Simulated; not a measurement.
## HfSi2 (Cmcm): the Drude term of Re ε in the infrared

Re ε of HfSi2 (Cmcm) along x at low photon energies is read from one computed spectrum; the carriers' damping was typed as γ = 0.1 eV. x, y and z are the Cartesian axes of the input cell.

Symmetry: Cmcm, No. 63, orthorhombic system. The conventional cell has a = 3.672 Å, b = 14.570 Å, c = 3.641 Å, α = 90.00°, β = 90.00°, γ = 90.00°. Around Hf on site c lie 10 Si at 2.67 to 3.02 Å. Si on site c is surrounded by 4 Si at 2.59 Å and 4 Hf at 2.78 to 2.79 Å. Si on site c is surrounded by 2 Si at 2.50 Å and 4 Hf at 2.67 Å.

Method: PBE, independent particles, k-mesh 6×6×6 with interpolation inside its cells, Gaussian parameter 0.15 eV.

Launch of the response step: `dft run input.yaml --threads 4 --pin off --max-ram 8192MiB --backend cpu --events-out ev --progress --plain --runs-dir out`. The run took 6.7 min, on 4 threads of Arm Neoverse V1, with other jobs on the host.

```
photon energy E (eV)  wavelength (µm)    Re ε
                0.25             4.96  -163.1
                0.30             4.13  -104.3
                0.35             3.54   -67.9
                0.40             3.10       ?
                0.50             2.48   -21.7
                0.60             2.07   -13.6
                0.70             1.77   -11.2
```

A Drude term over a constant background gives Re ε = ε_b − ωp²/(E² + γ²), linear in 1/(E² + γ²).

Working, on the rows shown:

| x = 1/(E² + γ²) (eV⁻²) | y = Re ε |
| --- | --- |
| 13.7931 | -163.1 |
| 10 | -104.3 |
| 7.54717 | -67.9 |
| 3.84615 | -21.7 |
| 2.7027 | -13.6 |
| 2 | -11.2 |

Means: x̄ = 6.6482, ȳ = -63.633. Σ(x − x̄)(y − ȳ) = -1409, Σ(x − x̄)² = 108.1. Slope = -1409 / 108.1 = -13.04; intercept = ȳ − slope · x̄ = 23.035. The line misses the rows shown by at most 8.2.

Question: What does the fit predict for the withheld row, and how well does it do?

Answer: At x = 5.8824 the line gives y = -53.65. The run gave -44.9, so the interpolation is off by 8.7, 6 % of the range in the table.

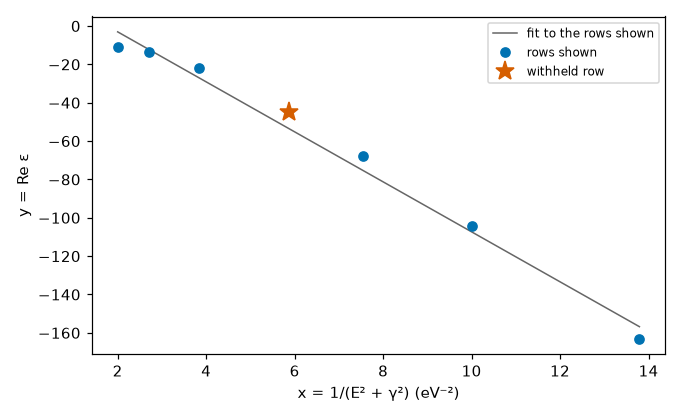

Refitted with all rows, the slope is -13.09 and the intercept 24.631. These give ωp = √(−slope) = 3.62 eV, against 4.22 eV from the program's Fermi-surface sum, and an intercept of 24.6. Taking the program's Drude term off the rows leaves 82 at the lowest energy and 24 at the highest, so the background isn't constant: interband transitions lie in or near the window, and neither fitted number can be trusted. The values come from a sum over the points of one k-mesh and carry its error, which is largest for Fermi-surface quantities. Spin-orbit coupling is left out.

[Logs are printed without paths, hosts, clocks, repeated set-up lines and the standing remarks that a program may print on its own settings, such as how far it seeks lower states.]
